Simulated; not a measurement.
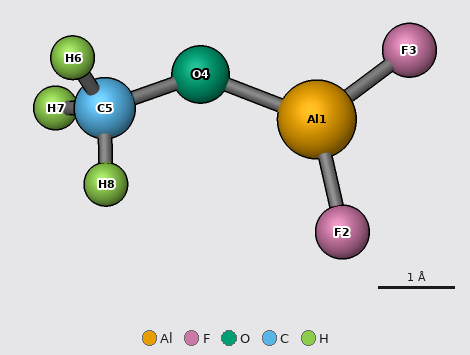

The structure (ball-and-stick view, seen at a tilt; atoms are numbered from 1 in the order of the input). Sticks mark near contacts. Bond lengths as drawn: Al–F 1.63 to 1.64 Å, Al–O 1.66 Å, C–H 1.09 to 1.10 Å and C–O 1.40 Å.

Run report: CH₃AlF₂O, single-point calculation

CH₃AlF₂O, computed with RKS B97M-V/def2-TZVPP.

The geometry comes from this level: PBE0-D4/def2-TZVP.

### The input
```yaml
crystal:
  periodic: [false, false, false]
  atoms:
    - {symbol: Al, position_ang: [-1.174348, 0.448620, -0.283228]}
    - {symbol: F, position_ang: [-1.464607, -0.371521, -1.671696]}
    - {symbol: F, position_ang: [-2.448420, 1.056051, 0.539866]}
    - {symbol: O, position_ang: [0.364316, 0.675265, 0.301358]}
    - {symbol: C, position_ang: [1.666053, 0.333998, -0.090109]}
    - {symbol: H, position_ang: [2.260518, 1.242145, -0.224917]}
    - {symbol: H, position_ang: [2.139134, -0.270112, 0.689322]}
    - {symbol: H, position_ang: [1.686552, -0.233725, -1.026429]}
basis:
  gaussian: {orbitals: def2-TZVPP}
hamiltonian: {xc: {name: B97M-V}}
```

Hardware: 4 threads of Arm Neoverse N1, 23 GiB of memory available, shared host.

Launched with:
```bash
dft run in.yaml --threads 4 --pin off --events-out ev --progress --plain --max-ram 9574MiB
```

### The program's output
```
Functional definition: B97M-V
  name "B97M-V"
  cite "Mardirossian & Head-Gordon, J. Chem. Phys. 142, 074111 (2015) doi:10.1063/1.4907719"
  cite "Becke, J. Chem. Phys. 107, 8554 (1997) doi:10.1063/1.475007"
  cite "Vydrov & Van Voorhis, J. Chem. Phys. 133, 244103 (2010) doi:10.1063/1.3521275"
  # Of w^i u^j: cxij and so on, Table III.
  parameter cx00 = 1.000
  parameter cx01 = 1.308
  parameter cx02 = 1.901
  parameter cx10 = 0.416
  parameter cx11 = 3.070
  parameter css00 = 1.000
  parameter css02 = -1.855
  parameter css10 = -5.668
  parameter css32 = -20.497
  parameter css42 = -20.364
  parameter cos00 = 1.000
  parameter cos01 = 1.573
  parameter cos03 = -6.298
  parameter cos10 = 2.535
  parameter cos32 = -6.427
  parameter b = 6.0
  parameter c = 0.01
  gx(w, u) = cx00 + cx01*u + cx02*u^2 + (cx10 + cx11*u)*w
  gss(w, u) = css00 + css02*u^2 + css10*w + (css32*w^3 + css42*w^4)*u^2
  gos(w, u) = cos00 + cos01*u + cos03*u^3 + cos10*w + cos32*w^3*u^2
  exchange = spin_sum(e_x_unif_s*gx(b97_w, b97_u_x))
  correlation = spin_sum(e_c_pw_mod_same_spin*gss(b97_w, b97_u_same))
      + integral(e_c_pw_mod_opposite_spin*gos(b97_w_opposite, b97_u_opposite)) + vv10(b, c)
1089 factors; their error is unknown
mean field evaluation 1: about -15158.0388 eV, gradient 8.0e1 eV
mean field evaluation 2: about -15126.4215 eV, gradient 1.5e2 eV
mean field evaluation 4: about -15168.6316 eV, gradient 1.0e1 eV
mean field evaluation 8: about -15168.7994 eV, gradient 2.3e-1 eV
mean field evaluation 16: about -15168.7814 eV, gradient 3.7e-4 eV
mean field -15168.78144312 eV, -557.4424362655 hartree, gradient 3.0e-5 eV, S^2 0.000000; 0 other end points of the search recorded, 0 dependent functions left out
reference -15168.78150905 eV, -557.4424386881 hartree; 24, 24 occupied and 184, 184 virtual orbitals, 1089 factors
Total energy: -15168.78150905 eV, -557.4424386881 hartree
```

### Key numbers

```json
{"quantity": "outcome", "value": "converged"}
{"quantity": "total energy", "value": "−15168.7815 eV"}
{"quantity": "SCF solution under orbital rotations", "value": "stable"}
{"quantity": "wall time", "value": "10 s (CPU time 38 s)"}
{"quantity": "peak memory", "value": "0.53 GiB"}
```
